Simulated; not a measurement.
# A hop: Li_i in AlBO₃

A Li interstitial in AlBO₃ (R3̄c), in a supercell of 80 atoms. A path for a Li atom between two relaxed sites was found by the nudged elastic band method with five images, the highest of which climbs to the saddle (PBEsol). Points are images; the line only guides the eye.

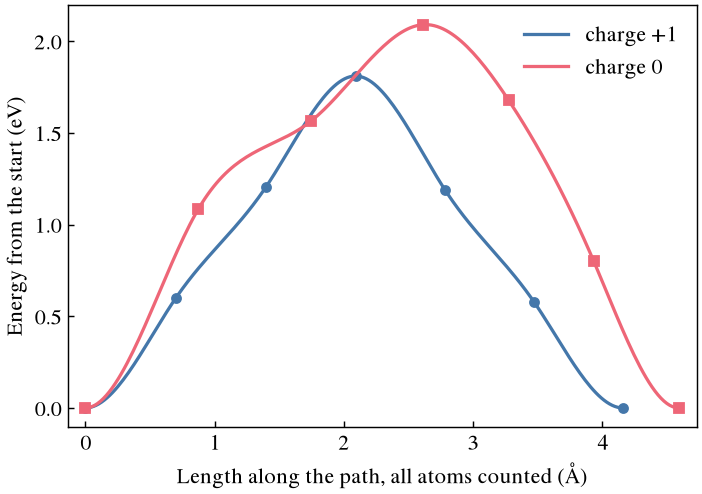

The hop is easiest in charge state +1 and hardest in 0. The barrier in charge state +1 is 1.81 eV, the same both ways to within 0.01 eV. At the highest image the moving Li atom is 1.57 Å from its nearest neighbour, an O atom, against 1.78 Å at the start. The barrier in charge state 0 is 2.09 eV, the same both ways to within 0.01 eV. With an assumed attempt frequency of 10¹³ per second, that means practically no hops at 500 K in charge state +1. No image-charge correction is applied; it largely cancels along a path at fixed charge. Whether AlBO₃ takes this structure at room conditions isn't tested here.

Unless a measurement is named, the values are calculated.

Run times and hardware (nudged elastic band, LiAl16B16O48, 81 atoms, k-mesh 1×1×1, cutoff 420 eV), all on 4 threads of Arm Neoverse V2, shared host:

| level | charge | wall time |
| --- | --- | --- |
| PBEsol | +1 | 9.4 min |
| PBEsol, spin-polarised | 0 | 38 min |
